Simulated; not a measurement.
# Magnetic order in a calculation of La₂NiO₄

La₂NiO₄, tetragonal, space group I4/mmm (No. 139). Collinear spins, PBEsol+U. Arrows show the moments; their direction in space is only a way to draw them. Other atoms are drawn small. Thin lines mark a cell that repeats in the calculation.

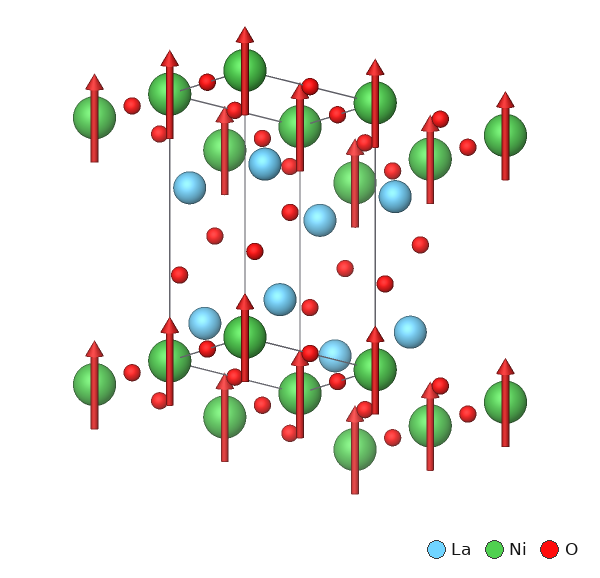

The Ni atoms carry 1.58 μB each, as the program attributes them to the atoms. The cell that ran holds one such atom, so the moments of all Ni atoms are parallel by construction. Whether this order is the lowest in energy takes runs of other orders to tell.

Run time: 42 s on 4 threads of Arm Neoverse V2, shared host (SCF, PBEsol+U, spin-polarised, La2NiO4, 7 atoms, k-mesh 10×10×10, cutoff 420 eV).
